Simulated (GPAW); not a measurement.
# Core-hole calculation of the Be K edge in Be (Im-3m), part 3 of 3

Aim: the near-edge shape at the Be K edge of Be (Im-3m), and what the core hole does to it.

GPAW 26.7.0; X-ray absorption from dipole matrix elements to empty bands, plane-wave PAW LDA.

So far. Step 6 (Spectrum with FCH, Be atom 1): Against the first run the r.m.s. difference is 6 %. The highest intensity below 16 eV goes from 10.7 eV (1.63) to 10.9 eV (1.61). Step 7 (Spectrum with HCH, Be atom 1): Against the first run the r.m.s. difference is 27 %. The highest intensity below 16 eV goes from 10.7 eV (1.63) to 11.5 eV (1.55).

This is not the structure that Be takes at ambient pressure and room temperature (hexagonal, No. 194); it is a model or a phase of other conditions.

**8. Supercell without a hole, the energy reference**

Level of this step: plane-wave PAW DFT, LDA, self-consistent field (GPAW).

The cell and mesh change for the next run, so it gets a reference energy of its own.

The input, scf.py:

```python
import numpy as np
from ase import Atoms
from ase.parallel import parprint, paropen
from gpaw import GPAW, PW, FermiDirac, Mixer, MixerDif, setup_paths
from gpaw.test import gen
setup_paths.insert(0, '.')
gen('Be', name='nch1s', xcname='LDA', corehole=(1, 0, 0), write_xml=True)
from gpaw.mpi import world
world.barrier()

atoms = Atoms('Be3',
    cell=[[0, 2.5062419, 0],
     [2.5062419, 0, 0],
     [-1.25312095, -1.25312095, -3.75936285]],
    scaled_positions=[[0, 0, 0],
     [0.66666667, 0.66666667, 0.33333333],
     [0.33333333, 0.33333333, 0.66666667]],
    pbc=True)
atoms.calc = calc = GPAW(legacy_gpaw=True, mode=PW(430), xc='LDA', setups={0: 'nch1s'},
    kpts={'size': (10, 10, 10), 'gamma': True}, occupations=FermiDirac(0.1),
    charge=0, mixer=Mixer(0.1, 5, 50), maxiter=150,
    convergence={'density': 0.0001}, txt='scf.txt')
energy = atoms.get_potential_energy() + calc.get_reference_energy()
ef = calc.get_fermi_level()
out = dict(energy=energy, fermi=ef, forces=atoms.get_forces().tolist())
parprint(f'all-electron energy {energy:.4f} eV, Fermi level {ef:.4f} eV')
ev = np.array([[calc.get_eigenvalues(k, s) for k in range(len(calc.get_ibz_k_points()))] for s in range(calc.get_number_of_spins())])
out['homo'], out['lumo'], out['counts'] = ev[ev < ef].max(), ev[ev > ef].min(), sorted(set((ev < ef).sum((0, 2)).tolist()))
out['filled'] = (ev[:, 0] < ef).sum(1).tolist()
import json
with paropen('out.json', 'w') as f:
    json.dump(out, f)
```

Command:

```
$ OMP_NUM_THREADS=1 mpirun -n 4 gpaw python scf.py
```

Numbers of over 12 decimals in the logs are rounded to 6 here.

Output:

```text
Input parameters:
  convergence: {density: 0.0001}
  kpts: {gamma: True,
         size: (10, 10, 10)}
  maxiter: 150
  mixer: {backend: pulay,
          beta: 0.1,
          method: separate,
          nmaxold: 5,
          weight: 50}
  mode: {ecut: 430.0,
         name: pw}
  occupations: {fixmagmom: False,
                name: fermi-dirac,
                width: 0.1}
  setups: {0: nch1s}

Initialize ...

[...]
warnings.warn(
<dir> UserWarning: Using symmetrized grid: (20,20,20).

  warnings.warn('Using symmetrized grid: ({},{},{}).\n'.format(*N_c))
<dir> UserWarning: Using symmetrized grid: (20,20,20).

  warnings.warn('Using symmetrized grid: ({},{},{}).\n'.format(*N_c))
<dir> UserWarning: Using symmetrized grid: (20,20,20).

  warnings.warn('Using symmetrized grid: ({},{},{}).\n'.format(*N_c))
all-electron energy -1191.8608 eV, Fermi level 8.1119 eV
[key lines of the parts left out:]
Converged after 9 iterations.
Dipole moment: (-0.000000, -0.000000, -0.000000) |e|*Ang
Free energy:    -12.300094
Fermi level: 8.11187
```

Run time: 4.9 s. Hardware: 4 MPI ranks of Arm Neoverse V1, shared host; peak memory 0.16 GiB; 19 s of CPU time.

**9. Spectrum with XCH, Be atom 1**

A smaller cell brings the holes closer; here they are 2.5 Å apart.

Changed against the first core-hole run: supercell atoms from 27 to 3; the field's mesh follows (5×5×5 to 10×10×10).

The input, xas.py:

```python
import numpy as np
from ase import Atoms
from ase.parallel import parprint, paropen
from gpaw import GPAW, PW, FermiDirac, Mixer, MixerDif, setup_paths
from gpaw.test import gen
setup_paths.insert(0, '.')
gen('Be', name='fch1s', xcname='LDA', corehole=(1, 0, 1), write_xml=True)
from gpaw.mpi import world
world.barrier()

atoms = Atoms('Be3',
    cell=[[0, 2.5062419, 0],
     [2.5062419, 0, 0],
     [-1.25312095, -1.25312095, -3.75936285]],
    scaled_positions=[[0, 0, 0],
     [0.66666667, 0.66666667, 0.33333333],
     [0.33333333, 0.33333333, 0.66666667]],
    pbc=True)
atoms.calc = calc = GPAW(legacy_gpaw=True, mode=PW(430), xc='LDA', setups={0: 'fch1s'},
    kpts={'size': (10, 10, 10), 'gamma': True}, occupations=FermiDirac(0.1),
    charge=-1, mixer=Mixer(0.1, 5, 50), maxiter=150,
    convergence={'density': 0.0001}, txt='scf.txt')
energy = atoms.get_potential_energy() + calc.get_reference_energy()
ef = calc.get_fermi_level()
out = dict(energy=energy, fermi=ef, forces=atoms.get_forces().tolist())
parprint(f'all-electron energy {energy:.4f} eV, Fermi level {ef:.4f} eV')
ev = np.array([[calc.get_eigenvalues(k, s) for k in range(len(calc.get_ibz_k_points()))] for s in range(calc.get_number_of_spins())])
out['homo'], out['lumo'], out['counts'] = ev[ev < ef].max(), ev[ev > ef].min(), sorted(set((ev < ef).sum((0, 2)).tolist()))
out['filled'] = (ev[:, 0] < ef).sum(1).tolist()

from ase.units import Ha
from gpaw.xas import dipole_matrix_elements
nb = int(calc.get_number_of_electrons() / 2) + 17
top = nb
nscf = calc.fixed_density(kpts={'size': (13, 13, 13), 'gamma': True},
    convergence={'eigenstates': 1.0}, txt='nscf.txt')
nscf.diagonalize_full_hamiltonian(nbands=nb)
cell = atoms.cell.array
ops = [cell.T @ U.T @ np.linalg.inv(cell.T) for U in nscf.wfs.kd.symmetry.op_scc]
E = np.arange(-6, 34, 0.1)
fwhm = np.interp(E, [4, 25], [0.9, 3.5])
Y, X, zero, highest = 0, 0, 1e9, 1e9
for spin in range(nscf.get_number_of_spins()):
    wfs = nscf.wfs
    A = dipole_matrix_elements(wfs.setups[0])
    eps = np.zeros((wfs.kd.nibzkpts, nb))
    d = np.zeros((3, A.shape[1], wfs.kd.nibzkpts, nb), complex)
    for kpt in wfs.kpt_u:
        if kpt.s == spin and 0 in kpt.P_ani:
            eps[kpt.k] = kpt.eps_n * Ha
            d[:, :, kpt.k] = (kpt.weight * wfs.nspins / 2) ** 0.5 * np.inner(A, kpt.P_ani[0])
    world.sum(eps)
    world.sum(d)
    T = np.einsum('amkn,bmkn->abkn', d, d.conj()).real
    T = sum(np.einsum('ai,ijkn,bj->abkn', R, T, R) for R in ops) / len(ops)
    empty = eps > ef
    zero, highest = min(zero, eps[empty].min()), min(highest, eps[:, top - 1].min())
    lines = [(eps, T, empty)] if spin == 0 else lines + [(eps, T, empty)]
for eps, T, empty in lines:
    f = np.einsum('aakn->akn', T).reshape(3, -1)
    x = eps.ravel() - zero
    w = np.interp(x, E, fwhm) / 2.35482
    g = np.exp(-0.5 * ((E[:, None] - x) / w) ** 2) / (w * (2 * np.pi) ** 0.5)
    Y = Y + (f * empty.ravel()) @ g.T
    X = X + (f * ~empty.ravel()) @ g.T
out.update(E=E.round(2).tolist(), xas=Y.tolist(), xes=X.tolist(), zero=zero, valid=highest - zero, nk=len(eps), nb=nb)
for i in range(0, len(E), 10):
    parprint(f'{E[i]:7.2f}', *(f'{v:10.3e}' for v in Y[:, i]))
import json
with paropen('out.json', 'w') as f:
    json.dump(out, f)
```

Command:

```
$ OMP_NUM_THREADS=1 mpirun -n 4 gpaw python xas.py
```

Output:

```text
Input parameters:
  charge: -1
  convergence: {density: 0.0001}
  kpts: {gamma: True,
         size: (10, 10, 10)}
  maxiter: 150
  mixer: {backend: pulay,
          beta: 0.1,
          method: separate,
          nmaxold: 5,
          weight: 50}
  mode: {ecut: 430.0,
         name: pw}
  occupations: {fixmagmom: False,
                name: fermi-dirac,
                width: 0.1}
  setups: {0: fch1s}

[...]
warnings.warn('Using symmetrized grid: ({},{},{}).\n'.format(*N_c))
<dir> UserWarning: Using symmetrized grid: (20,20,20).

  warnings.warn('Using symmetrized grid: ({},{},{}).\n'.format(*N_c))
<dir> UserWarning: Using symmetrized grid: (20,20,20).

  warnings.warn('Using symmetrized grid: ({},{},{}).\n'.format(*N_c))
all-electron energy -1076.8071 eV, Fermi level 8.5447 eV
[...]
32.00  3.843e-04  3.843e-04  3.507e-04
  33.00  3.271e-04  3.271e-04  2.790e-04
[key lines of the parts left out:]
Converged after 11 iterations.
Dipole moment: (-0.000000, -0.000000, -0.000000) |e|*Ang
Free energy:    -23.991238
Fermi level: 8.54466
```

The job ended after 22 s (4 MPI ranks; peak memory 0.2 GiB; 89 s of CPU time).

These settings depart from the first run's and aren't meant as converged.

Against the first run the r.m.s. difference is 42 %. Another feature, at 3.4 eV (2.13), becomes the highest below 16 eV; the one at 10.7 eV (1.63) is now at 9.5 eV (1.20).

```
E (eV)  first run  this run
  -2.0       0.00      0.00
  -0.5       0.16      0.08
   1.0       1.16      0.97
   2.5       0.76      1.56
   4.0       1.46      2.06
   5.5       1.29      0.77
   7.0       1.07      0.56
   8.5       1.19      1.09
  10.0       1.47      1.17
  11.5       1.41      1.13
  13.0       0.91      1.64
  14.5       1.02      1.50
  16.0       0.76      0.54
  17.5       0.36      0.13
  19.0       0.20      0.11
  20.5       0.18      0.18
  22.0       0.26      0.32
  23.5       0.39      0.50
  25.0       0.55      0.66
```

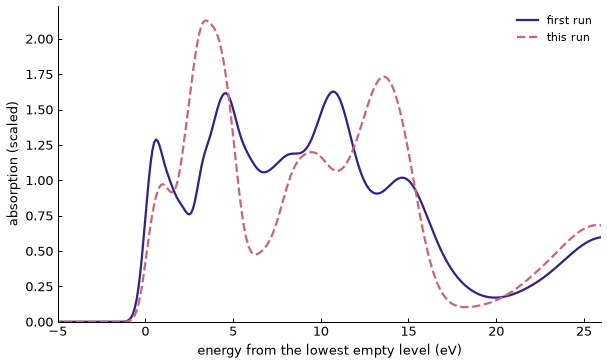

This run beside the first core-hole run.

**10. What the core hole does**

Both curves are counted from their own zero, so only the shift of weight within the empty states shows.

```
E (eV)  no hole   XCH
  -2.0     0.00  0.00
  -1.0     0.00  0.01
   0.0     0.32  0.73
   1.0     0.61  1.16
   2.0     0.55  0.84
   3.0     0.62  0.97
   4.0     0.63  1.46
   5.0     0.88  1.51
   6.0     0.87  1.15
   7.0     0.86  1.07
   8.0     0.90  1.17
   9.0     0.93  1.20
  10.0     1.09  1.47
  11.0     1.30  1.59
  12.0     1.36  1.17
  13.0     1.31  0.91
  14.0     1.42  0.97
  15.0     1.71  1.00
  16.0     1.77  0.76
  17.0     1.38  0.47
  18.0     0.85  0.29
  19.0     0.48  0.20
  20.0     0.30  0.17
  21.0     0.26  0.20
  22.0     0.28  0.26
  23.0     0.33  0.34
  24.0     0.42  0.45
  25.0     0.54  0.55
  26.0     0.62  0.60
```

With each curve scaled to its own mean, the area from −2 to 6 eV with the hole is 7.3 against 4.0, and the centre of weight from −1 to 20 eV moves by -2.5 eV: the hole pulls the absorber's empty states down.

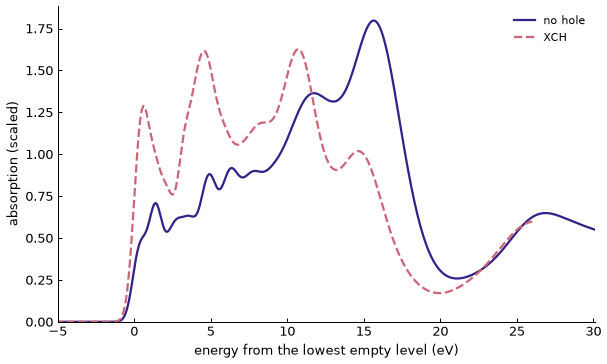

The Be K edge with and without the core hole, each from its own zero; the highest intensity below 16 eV lies at 10.7 eV with the hole.

**11. Outcome**

| Item | Value |
| --- | --- |
| absorber and edge | Be K, atom 1 of the ground-state input (counted from 1) |
| surroundings | 8 Be at 2.17 Å and 6 Be at 2.51 Å (cube and octahedron, as in bcc, site symmetry m-3m) |
| highest intensity below 16 eV | 10.7 eV above the zero, height 1.63 |
| photon energy of the zero, with the added terms | 110.7 eV (raw 115.1 eV; LDA puts this hole about 2 eV below PBE, itself good to a few eV) |

The Be K edge of atom 1, with 8 Be at 2.17 Å and 6 Be at 2.51 Å (cube and octahedron, as in bcc, site symmetry m-3m), has its highest intensity of the first 16 eV at 10.7 eV above the zero, near 121 eV in photon energy (LDA puts this hole about 2 eV below PBE, itself good to a few eV), 1.6 times the mean level of the first 20 eV (Gaussian full width 0.9 eV up to 4 eV, rising linearly to 3.5 eV at 25 eV). With each curve scaled to its own mean, the area from −2 to 6 eV with the hole is 7.3 against 4.0, and the centre of weight from −1 to 20 eV moves by -2.5 eV: the hole pulls the absorber's empty states down. Changing the core hole to FCH alters the shape by 6 % r.m.s., so the result is insensitive to this choice. Changing the core hole from full to half alters the shape by 27 % r.m.s., so the choice matters here. A cell with holes 2.5 Å apart changes the curve by 42 % r.m.s. (40 % after the best shift). The structure is a computed Materials Project entry and may be a hypothetical form.

[Banner, clock and machine lines of the logs are left out without a mark of their own.]

[Logs are printed without paths, hosts, clocks, repeated set-up lines and the standing remarks that a program may print on its own settings, such as how far it seeks lower states.]

[Hosts, paths, dates, database ids (printed as entryN), source tags and the programs' standing remarks are cut or masked in the printed files.]

[Lists of maxima count a maximum above −3 eV only where it reaches 4 % of the highest in the window and stands out from its surroundings by 2 % of it (1.5 % where it reaches 55 %); shoulders and weaker maxima are passed over, and of the rest the first, up to two pre-edge ones and the few strongest are named.]
